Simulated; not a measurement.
# CH₂Ge (triplet): wB97M-V, B2PLYP, RPA-PBE over a scan of the distance Ge1–C2, cc-pVTZ

Aim: run CH₂Ge (triplet) with these functionals over a scan of the distance Ge1–C2, and hold them against the top wave-function level at the same points.

The runs use an electronic-structure code, Gaussian basis; cc-pVTZ, all electrons in the functionals, frozen cores in the correlation of double hybrids and RPA.

To be run: wB97M-V, B2PLYP, RPA-PBE, at 1.784 Å; 1.957 Å; 2.194 Å; 2.767 Å; 3.569 Å; 5.355 Å.

1 further run of the same task is left out (for a known fault of the program). Runs told in other sessions of the task aren't counted.

## 1. What is computed

The geometry derives from a PBE0/def2-TZVP stationary point (not a proven minimum). One bond is set to the value named and the two fragments are kept rigid. No spin-orbit coupling is included. The filled d shell of Ge may be among the frozen orbitals whatever the setting's name suggests.

4 atoms, charge 0, spin multiplicity 3.

Atoms are counted from 1 here; the program's logs count them from 0.

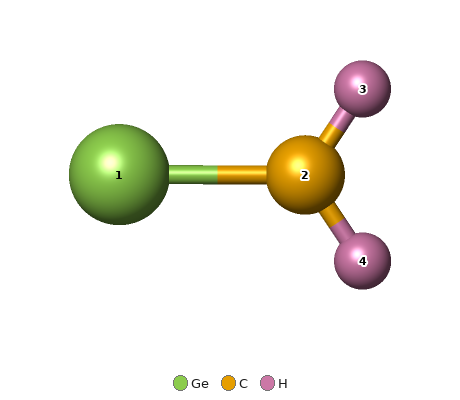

The structure; germanium green, carbon amber, hydrogen pink; atoms are numbered from 1 in the order of the file.

No dispersion term is added; wB97M-V holds VV10 nonlocal correlation.

The geometry shown and the zero of energy belong to the point 1.957 Å. The yardstick, UCCSDT(Q), and other wave-function levels (R restricted, U unrestricted, valence and pair active spaces) come from earlier runs.

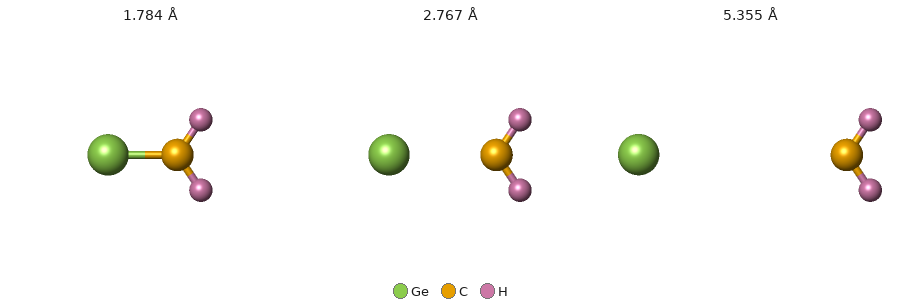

Three points of the scan; sticks are drawn by distance.

## 2. wB97M-V, 1.784 Å

in.yaml reads:

```yaml
crystal:
  periodic: [false, false, false]
  atoms:
    - {symbol: Ge, position_ang: [0.000000, 0.000000, 0.302757]}
    - {symbol: C, position_ang: [0.000000, 0.000000, -1.481243]}
    - {symbol: H, position_ang: [0.000000, 0.908852, -2.084213]}
    - {symbol: H, position_ang: [0.000000, -0.908852, -2.084213]}
basis:
  gaussian: {orbitals: cc-pVTZ}
magnetization: {spin_polarized: true, initial_magnetization: 2}
hamiltonian: {xc: {name: wB97M-V}}
output: {orbitals: {seedname: orbitals}}
```

On the command line:

```bash
$ dft run in.yaml --threads 2 --pin off --events-out ev --progress --plain --max-ram 16896MiB --backend cuda --devices 0, --max-vram 18GiB
```

What it wrote (excerpt; [...] marks lines left out):

```text
Functional definition: wB97M-V
  name "wB97M-V"
  cite "Mardirossian & Head-Gordon, J. Chem. Phys. 144, 214110 (2016) doi:10.1063/1.4952647"
  cite "Becke, J. Chem. Phys. 107, 8554 (1997) doi:10.1063/1.475007"
  cite "Vydrov & Van Voorhis, J. Chem. Phys. 133, 244103 (2010) doi:10.1063/1.3521275"
  # Of w^i u^j: cxij and so on, Table III.
[...]
  gx(w, u) = 1 - cx + cx01*u + cx10*w
  gss(w, u) = css00 + css04*u^4 + css10*w + css20*w^2 + css43*w^4*u^3
  gos(w, u) = cos00 + cos10*w + (cos20 + cos21*u)*w^2 + (cos60 + cos61*u)*w^6
[...]
      + integral(e_c_pw_mod_opposite_spin*gos(b97_w_opposite, b97_u_opposite)) + vv10(b, c)
691 factors; their error is unknown
152 factors; integrals over basis functions are off by at most 7.8e-5 eV
[...]
mean field -57581.91323477 eV, -2116.0962809551 hartree, gradient 2.4e-5 eV, S^2 2.004689; 3 other end points of the search recorded, 0 dependent functions left out
reference -57581.91326743 eV, -2116.0962821555 hartree; 21, 19 occupied and 80, 82 virtual orbitals, 691 factors
Total energy: -57581.91326743 eV, -2116.0962821555 hartree
```

Wall time 2.7 s (1 × H100 (card shared with other runs) with 2 threads of AMD EPYC 7R13, shared host); peak host memory 0.83 GiB.

From the report: ⟨S²⟩ of the determinant 2.005 (pure triplet: 2.00).

## 3. wB97M-V, 1.957 Å

in.yaml reads:

```yaml
crystal:
  periodic: [false, false, false]
  atoms:
    - {symbol: Ge, position_ang: [0.000000, 0.000000, 0.330803]}
    - {symbol: C, position_ang: [0.000000, 0.000000, -1.626483]}
    - {symbol: H, position_ang: [0.000000, 0.908852, -2.229454]}
    - {symbol: H, position_ang: [0.000000, -0.908852, -2.229454]}
basis:
  gaussian: {orbitals: cc-pVTZ}
magnetization: {spin_polarized: true, initial_magnetization: 2}
hamiltonian: {xc: {name: wB97M-V}}
output: {forces: true, orbitals: {seedname: orbitals}}
```

Same command.

What it wrote (excerpt; [...] marks lines left out):

```text
Functional definition: wB97M-V
  name "wB97M-V"
  cite "Mardirossian & Head-Gordon, J. Chem. Phys. 144, 214110 (2016) doi:10.1063/1.4952647"
  cite "Becke, J. Chem. Phys. 107, 8554 (1997) doi:10.1063/1.475007"
  cite "Vydrov & Van Voorhis, J. Chem. Phys. 133, 244103 (2010) doi:10.1063/1.3521275"
  # Of w^i u^j: cxij and so on, Table III.
[...]
  gx(w, u) = 1 - cx + cx01*u + cx10*w
  gss(w, u) = css00 + css04*u^4 + css10*w + css20*w^2 + css43*w^4*u^3
  gos(w, u) = cos00 + cos10*w + (cos20 + cos21*u)*w^2 + (cos60 + cos61*u)*w^6
[...]
      + integral(e_c_pw_mod_opposite_spin*gos(b97_w_opposite, b97_u_opposite)) + vv10(b, c)
691 factors; their error is unknown
152 factors; integrals over basis functions are off by at most 8.8e-5 eV
[...]
mean field -57582.22357257 eV, -2116.1076856591 hartree, gradient 3.3e-5 eV, S^2 2.005049; 2 other end points of the search recorded, 0 dependent functions left out
[...]
reference -57582.22360575 eV, -2116.1076868781 hartree; 21, 19 occupied and 80, 82 virtual orbitals, 691 factors
Total energy: -57582.22360575 eV, -2116.1076868781 hartree
Atom 0 at     0.000000     0.000000     0.330803 Å, force     0.000000    -0.000000    -0.095876 eV/Å
Atom 1 at     0.000000     0.000000    -1.626483 Å, force    -0.000000    -0.000000    -0.045935 eV/Å
Atom 2 at     0.000000     0.908852    -2.229454 Å, force     0.000000    -0.114643     0.070906 eV/Å
Atom 3 at     0.000000    -0.908852    -2.229454 Å, force     0.000000     0.114643     0.070906 eV/Å
Dipole moment:     0.000000    -0.000000    -0.258817 e Å
```

Run time: 6.5 s. Hardware: 1 × H100 (card shared with other runs) with 2 threads of AMD EPYC 7R13, shared host; peak host memory 0.83 GiB.

From the report: ⟨S²⟩ of the determinant 2.005 (pure triplet: 2.00).

## 4. wB97M-V, 2.194 Å

in.yaml reads:

```yaml
crystal:
  periodic: [false, false, false]
  atoms:
    - {symbol: Ge, position_ang: [0.000000, 0.000000, 0.369114]}
    - {symbol: C, position_ang: [0.000000, 0.000000, -1.824886]}
    - {symbol: H, position_ang: [0.000000, 0.908852, -2.427857]}
    - {symbol: H, position_ang: [0.000000, -0.908852, -2.427857]}
basis:
  gaussian: {orbitals: cc-pVTZ}
magnetization: {spin_polarized: true, initial_magnetization: 2}
hamiltonian: {xc: {name: wB97M-V}}
output: {orbitals: {seedname: orbitals}}
```

The command is unchanged.

What it wrote (excerpt; [...] marks lines left out):

```text
Functional definition: wB97M-V
  name "wB97M-V"
  cite "Mardirossian & Head-Gordon, J. Chem. Phys. 144, 214110 (2016) doi:10.1063/1.4952647"
  cite "Becke, J. Chem. Phys. 107, 8554 (1997) doi:10.1063/1.475007"
  cite "Vydrov & Van Voorhis, J. Chem. Phys. 133, 244103 (2010) doi:10.1063/1.3521275"
  # Of w^i u^j: cxij and so on, Table III.
[...]
  gx(w, u) = 1 - cx + cx01*u + cx10*w
  gss(w, u) = css00 + css04*u^4 + css10*w + css20*w^2 + css43*w^4*u^3
  gos(w, u) = cos00 + cos10*w + (cos20 + cos21*u)*w^2 + (cos60 + cos61*u)*w^6
[...]
      + integral(e_c_pw_mod_opposite_spin*gos(b97_w_opposite, b97_u_opposite)) + vv10(b, c)
691 factors; their error is unknown
152 factors; integrals over basis functions are off by at most 1.0e-4 eV
[...]
mean field -57581.86307235 eV, -2116.0944375203 hartree, gradient 2.2e-5 eV, S^2 2.005651; 1 other end points of the search recorded, 0 dependent functions left out
reference -57581.86310630 eV, -2116.0944387679 hartree; 21, 19 occupied and 80, 82 virtual orbitals, 691 factors
Total energy: -57581.86310630 eV, -2116.0944387679 hartree
```

Wall time 2.9 s (1 × H100 (card shared with other runs) with 2 threads of AMD EPYC 7R13, shared host); peak host memory 0.83 GiB.

From the report: ⟨S²⟩ of the determinant 2.006 (pure triplet: 2.00).

From 1.957 Å: +0.360 eV.

## 5. wB97M-V, 2.767 Å

in.yaml reads:

```yaml
crystal:
  periodic: [false, false, false]
  atoms:
    - {symbol: Ge, position_ang: [0.000000, 0.000000, 0.461851]}
    - {symbol: C, position_ang: [0.000000, 0.000000, -2.305149]}
    - {symbol: H, position_ang: [0.000000, 0.908852, -2.908119]}
    - {symbol: H, position_ang: [0.000000, -0.908852, -2.908119]}
basis:
  gaussian: {orbitals: cc-pVTZ}
magnetization: {spin_polarized: true, initial_magnetization: 2}
hamiltonian: {xc: {name: wB97M-V}}
output: {forces: true, orbitals: {seedname: orbitals}}
```

Same command.

What it wrote (excerpt; [...] marks lines left out):

```text
Functional definition: wB97M-V
  name "wB97M-V"
  cite "Mardirossian & Head-Gordon, J. Chem. Phys. 144, 214110 (2016) doi:10.1063/1.4952647"
  cite "Becke, J. Chem. Phys. 107, 8554 (1997) doi:10.1063/1.475007"
  cite "Vydrov & Van Voorhis, J. Chem. Phys. 133, 244103 (2010) doi:10.1063/1.3521275"
  # Of w^i u^j: cxij and so on, Table III.
[...]
  gx(w, u) = 1 - cx + cx01*u + cx10*w
  gss(w, u) = css00 + css04*u^4 + css10*w + css20*w^2 + css43*w^4*u^3
  gos(w, u) = cos00 + cos10*w + (cos20 + cos21*u)*w^2 + (cos60 + cos61*u)*w^6
[...]
      + integral(e_c_pw_mod_opposite_spin*gos(b97_w_opposite, b97_u_opposite)) + vv10(b, c)
691 factors; their error is unknown
152 factors; integrals over basis functions are off by at most 1.1e-4 eV
[...]
mean field -57580.10220535 eV, -2116.0297268517 hartree, gradient 6.7e-6 eV, S^2 2.018377; 5 other end points of the search recorded, 0 dependent functions left out
[...]
reference -57580.10224111 eV, -2116.0297281658 hartree; 21, 19 occupied and 80, 82 virtual orbitals, 691 factors
Total energy: -57580.10224111 eV, -2116.0297281658 hartree
Atom 0 at     0.000000     0.000000     0.461851 Å, force     0.000000     0.000000    -3.037535 eV/Å
Atom 1 at     0.000000     0.000000    -2.305149 Å, force     0.000000     0.000000     2.314909 eV/Å
Atom 2 at     0.000000     0.908852    -2.908119 Å, force    -0.000000     0.048391     0.361313 eV/Å
Atom 3 at     0.000000    -0.908852    -2.908119 Å, force    -0.000000    -0.048391     0.361313 eV/Å
Dipole moment:    -0.000000     0.000000     0.431696 e Å
```

Run time: 4.4 s. Hardware: 1 × H100 (card shared with other runs) with 2 threads of AMD EPYC 7R13, shared host; peak host memory 0.84 GiB.

From the report: ⟨S²⟩ of the determinant 2.018 (pure triplet: 2.00).

From 1.957 Å: +2.121 eV.

## 6. wB97M-V, 3.569 Å

in.yaml reads:

```yaml
crystal:
  periodic: [false, false, false]
  atoms:
    - {symbol: Ge, position_ang: [0.000000, 0.000000, 0.591651]}
    - {symbol: C, position_ang: [0.000000, 0.000000, -2.977349]}
    - {symbol: H, position_ang: [0.000000, 0.908852, -3.580319]}
    - {symbol: H, position_ang: [0.000000, -0.908852, -3.580319]}
basis:
  gaussian: {orbitals: cc-pVTZ}
magnetization: {spin_polarized: true, initial_magnetization: 2}
hamiltonian: {xc: {name: wB97M-V}}
output: {orbitals: {seedname: orbitals}}
```

Same command.

What it wrote (excerpt; [...] marks lines left out):

```text
Functional definition: wB97M-V
  name "wB97M-V"
  cite "Mardirossian & Head-Gordon, J. Chem. Phys. 144, 214110 (2016) doi:10.1063/1.4952647"
  cite "Becke, J. Chem. Phys. 107, 8554 (1997) doi:10.1063/1.475007"
  cite "Vydrov & Van Voorhis, J. Chem. Phys. 133, 244103 (2010) doi:10.1063/1.3521275"
  # Of w^i u^j: cxij and so on, Table III.
[...]
  gx(w, u) = 1 - cx + cx01*u + cx10*w
  gss(w, u) = css00 + css04*u^4 + css10*w + css20*w^2 + css43*w^4*u^3
  gos(w, u) = cos00 + cos10*w + (cos20 + cos21*u)*w^2 + (cos60 + cos61*u)*w^6
[...]
      + integral(e_c_pw_mod_opposite_spin*gos(b97_w_opposite, b97_u_opposite)) + vv10(b, c)
691 factors; their error is unknown
152 factors; integrals over basis functions are off by at most 1.2e-4 eV
[...]
mean field -57578.72767775 eV, -2115.9792138938 hartree, gradient 6.2e-6 eV, S^2 2.412567; 14 other end points of the search recorded, 0 dependent functions left out
reference -57578.72771452 eV, -2115.9792152451 hartree; 21, 19 occupied and 80, 82 virtual orbitals, 691 factors
Total energy: -57578.72771452 eV, -2115.9792152451 hartree
```

It took 20 s on 1 × H100 (card shared with other runs) with 2 threads of AMD EPYC 7R13, shared host; peak host memory 0.85 GiB.

From the report: ⟨S²⟩ of the determinant 2.413 (pure triplet: 2.00).

From 1.957 Å: +3.496 eV.

## 7. wB97M-V, 5.355 Å

in.yaml reads:

```yaml
crystal:
  periodic: [false, false, false]
  atoms:
    - {symbol: Ge, position_ang: [0.000000, 0.000000, 4.317735]}
    - {symbol: C, position_ang: [0.000000, 0.000000, -1.037265]}
    - {symbol: H, position_ang: [0.000000, 0.908852, -1.640235]}
    - {symbol: H, position_ang: [0.000000, -0.908852, -1.640236]}
basis:
  gaussian: {orbitals: cc-pVTZ}
magnetization: {spin_polarized: true, initial_magnetization: 2}
hamiltonian: {xc: {name: wB97M-V}}
output: {orbitals: {seedname: orbitals}}
```

The command is unchanged.

What it wrote (excerpt; [...] marks lines left out):

```text
Functional definition: wB97M-V
  name "wB97M-V"
  cite "Mardirossian & Head-Gordon, J. Chem. Phys. 144, 214110 (2016) doi:10.1063/1.4952647"
  cite "Becke, J. Chem. Phys. 107, 8554 (1997) doi:10.1063/1.475007"
  cite "Vydrov & Van Voorhis, J. Chem. Phys. 133, 244103 (2010) doi:10.1063/1.3521275"
  # Of w^i u^j: cxij and so on, Table III.
[...]
  gx(w, u) = 1 - cx + cx01*u + cx10*w
  gss(w, u) = css00 + css04*u^4 + css10*w + css20*w^2 + css43*w^4*u^3
  gos(w, u) = cos00 + cos10*w + (cos20 + cos21*u)*w^2 + (cos60 + cos61*u)*w^6
[...]
      + integral(e_c_pw_mod_opposite_spin*gos(b97_w_opposite, b97_u_opposite)) + vv10(b, c)
691 factors; their error is unknown
152 factors; integrals over basis functions are off by at most 1.2e-4 eV
[...]
mean field -57578.50686799 eV, -2115.9710992848 hartree, gradient 5.3e-6 eV, S^2 2.537661; 11 other end points of the search recorded, 0 dependent functions left out
reference -57578.50690987 eV, -2115.9711008242 hartree; 21, 19 occupied and 80, 82 virtual orbitals, 691 factors
Total energy: -57578.50690987 eV, -2115.9711008242 hartree
```

Run time: 25 s. Hardware: 1 × H100 (card shared with other runs) with 2 threads of AMD EPYC 7R13, shared host; peak host memory 0.84 GiB.

From the report: ⟨S²⟩ of the determinant 2.538 (pure triplet: 2.00). The determinant of wB97M-V (⟨S²⟩ 2.54) is far from a pure spin state, so its energy mixes those of several spin states; that is harmless only where they are near-degenerate.

From 1.957 Å: +3.717 eV.

## 8. B2PLYP, 1.784 Å

in.yaml reads:

```yaml
crystal:
  periodic: [false, false, false]
  atoms:
    - {symbol: Ge, position_ang: [0.000000, 0.000000, 0.302757]}
    - {symbol: C, position_ang: [0.000000, 0.000000, -1.481243]}
    - {symbol: H, position_ang: [0.000000, 0.908852, -2.084213]}
    - {symbol: H, position_ang: [0.000000, -0.908852, -2.084213]}
basis:
  gaussian: {orbitals: cc-pVTZ}
magnetization: {spin_polarized: true, initial_magnetization: 2}
hamiltonian: {xc: {name: B2PLYP}}
correlation: {electrons: outside_noble_gas}
```

Launched as before.

What it wrote (excerpt; [...] marks lines left out):

```text
Functional definition: B2PLYP
  name "B2PLYP"
  cite "Grimme, J. Chem. Phys. 124, 034108 (2006) doi:10.1063/1.2148954"
  cite "Becke, Phys. Rev. A 38, 3098 (1988) doi:10.1103/PhysRevA.38.3098"
  cite "Lee, Yang & Parr, Phys. Rev. B 37, 785 (1988) doi:10.1103/PhysRevB.37.785"
[...]
609 factors; integrals over basis functions are off by at most 1.3e-3 eV
[...]
mean field -57571.43678036 eV, -2115.7112783566 hartree, gradient 3.1e-6 eV, S^2 2.010485; 8 other end points of the search recorded, 0 dependent functions left out
15 core orbitals not correlated: weight in the atoms' cores, before any rotation towards them, 0.998 or more for the frozen orbitals, at most 0.002 for the correlated occupied ones
reference -57571.43689605 eV, -2115.7112826083 hartree; 6, 4 occupied and 80, 82 virtual orbitals, 609 factors
second order -7.16309050 eV of doubles, -0.00000000 eV of singles
Total energy: -57573.37093048 eV, -2115.7823570629 hartree
```

It took 3.2 s on 1 × H100 (card shared with other runs) with 2 threads of AMD EPYC 7R13, shared host; peak host memory 0.76 GiB.

From the report: ⟨S²⟩ of the determinant 2.010 (pure triplet: 2.00).

## 9. B2PLYP, 1.957 Å

in.yaml reads:

```yaml
crystal:
  periodic: [false, false, false]
  atoms:
    - {symbol: Ge, position_ang: [0.000000, 0.000000, 0.330803]}
    - {symbol: C, position_ang: [0.000000, 0.000000, -1.626483]}
    - {symbol: H, position_ang: [0.000000, 0.908852, -2.229454]}
    - {symbol: H, position_ang: [0.000000, -0.908852, -2.229454]}
basis:
  gaussian: {orbitals: cc-pVTZ}
magnetization: {spin_polarized: true, initial_magnetization: 2}
hamiltonian: {xc: {name: B2PLYP}}
correlation: {electrons: outside_noble_gas}
```

The command is unchanged.

What it wrote (excerpt; [...] marks lines left out):

```text
Functional definition: B2PLYP
  name "B2PLYP"
  cite "Grimme, J. Chem. Phys. 124, 034108 (2006) doi:10.1063/1.2148954"
  cite "Becke, Phys. Rev. A 38, 3098 (1988) doi:10.1103/PhysRevA.38.3098"
  cite "Lee, Yang & Parr, Phys. Rev. B 37, 785 (1988) doi:10.1103/PhysRevB.37.785"
[...]
612 factors; integrals over basis functions are off by at most 1.0e-3 eV
[...]
mean field -57571.77513284 eV, -2115.7237125812 hartree, gradient 4.5e-6 eV, S^2 2.011084; 4 other end points of the search recorded, 0 dependent functions left out
15 core orbitals not correlated: weight in the atoms' cores, before any rotation towards them, 0.999 or more for the frozen orbitals, at most 0.001 for the correlated occupied ones
reference -57571.77525019 eV, -2115.7237168936 hartree; 6, 4 occupied and 80, 82 virtual orbitals, 612 factors
second order -7.23787203 eV of doubles, -0.00000000 eV of singles
Total energy: -57573.72947564 eV, -2115.7955333542 hartree
```

It took 4.7 s on 1 × H100 (card shared with other runs) with 2 threads of AMD EPYC 7R13, shared host; peak host memory 0.75 GiB.

From the report: ⟨S²⟩ of the determinant 2.011 (pure triplet: 2.00).

## 10. B2PLYP, 2.194 Å

in.yaml reads:

```yaml
crystal:
  periodic: [false, false, false]
  atoms:
    - {symbol: Ge, position_ang: [0.000000, 0.000000, 0.369114]}
    - {symbol: C, position_ang: [0.000000, 0.000000, -1.824886]}
    - {symbol: H, position_ang: [0.000000, 0.908852, -2.427857]}
    - {symbol: H, position_ang: [0.000000, -0.908852, -2.427857]}
basis:
  gaussian: {orbitals: cc-pVTZ}
magnetization: {spin_polarized: true, initial_magnetization: 2}
hamiltonian: {xc: {name: B2PLYP}}
correlation: {electrons: outside_noble_gas}
```

Same command.

What it wrote (excerpt; [...] marks lines left out):

```text
Functional definition: B2PLYP
  name "B2PLYP"
  cite "Grimme, J. Chem. Phys. 124, 034108 (2006) doi:10.1063/1.2148954"
  cite "Becke, Phys. Rev. A 38, 3098 (1988) doi:10.1103/PhysRevA.38.3098"
  cite "Lee, Yang & Parr, Phys. Rev. B 37, 785 (1988) doi:10.1103/PhysRevB.37.785"
[...]
614 factors; integrals over basis functions are off by at most 1.1e-3 eV
[...]
mean field -57571.43995916 eV, -2115.7113951757 hartree, gradient 1.4e-6 eV, S^2 2.012524; 2 other end points of the search recorded, 0 dependent functions left out
15 core orbitals not correlated: weight in the atoms' cores, before any rotation towards them, 1.000 or more for the frozen orbitals, at most 0.000 for the correlated occupied ones
reference -57571.44007948 eV, -2115.7113995973 hartree; 6, 4 occupied and 80, 82 virtual orbitals, 614 factors
second order -7.35698333 eV of doubles, -0.00000000 eV of singles
Total energy: -57573.42646498 eV, -2115.7843979179 hartree
```

Run time: 1.8 s. Hardware: 1 × H100 (card shared with other runs) with 2 threads of AMD EPYC 7R13, shared host; peak host memory 0.75 GiB.

From the report: ⟨S²⟩ of the determinant 2.013 (pure triplet: 2.00).

From 1.957 Å: +0.303 eV.

## 11. B2PLYP, 2.767 Å

in.yaml reads:

```yaml
crystal:
  periodic: [false, false, false]
  atoms:
    - {symbol: Ge, position_ang: [0.000000, 0.000000, 0.461851]}
    - {symbol: C, position_ang: [0.000000, 0.000000, -2.305149]}
    - {symbol: H, position_ang: [0.000000, 0.908852, -2.908119]}
    - {symbol: H, position_ang: [0.000000, -0.908852, -2.908119]}
basis:
  gaussian: {orbitals: cc-pVTZ}
magnetization: {spin_polarized: true, initial_magnetization: 2}
hamiltonian: {xc: {name: B2PLYP}}
correlation: {electrons: outside_noble_gas}
```

The command is unchanged.

What it wrote (excerpt; [...] marks lines left out):

```text
Functional definition: B2PLYP
  name "B2PLYP"
  cite "Grimme, J. Chem. Phys. 124, 034108 (2006) doi:10.1063/1.2148954"
  cite "Becke, Phys. Rev. A 38, 3098 (1988) doi:10.1103/PhysRevA.38.3098"
  cite "Lee, Yang & Parr, Phys. Rev. B 37, 785 (1988) doi:10.1103/PhysRevB.37.785"
[...]
610 factors; integrals over basis functions are off by at most 1.4e-3 eV
[...]
mean field -57569.75691591 eV, -2115.6495444770 hartree, gradient 3.9e-7 eV, S^2 2.109610; 8 other end points of the search recorded, 0 dependent functions left out
15 core orbitals not correlated: weight in the atoms' cores, before any rotation towards them, 1.000 or more for the frozen orbitals, at most 0.000 for the correlated occupied ones
reference -57569.75704451 eV, -2115.6495492028 hartree; 6, 4 occupied and 80, 82 virtual orbitals, 610 factors
second order -7.33992380 eV of doubles, -0.00000000 eV of singles
Total energy: -57571.73882393 eV, -2115.7223782534 hartree
```

Run time: 3.2 s. Hardware: 1 × H100 (card shared with other runs) with 2 threads of AMD EPYC 7R13, shared host; peak host memory 0.75 GiB.

From the report: ⟨S²⟩ of the determinant 2.110 (pure triplet: 2.00).

From 1.957 Å: +1.991 eV.

[end of part 1 of 2]
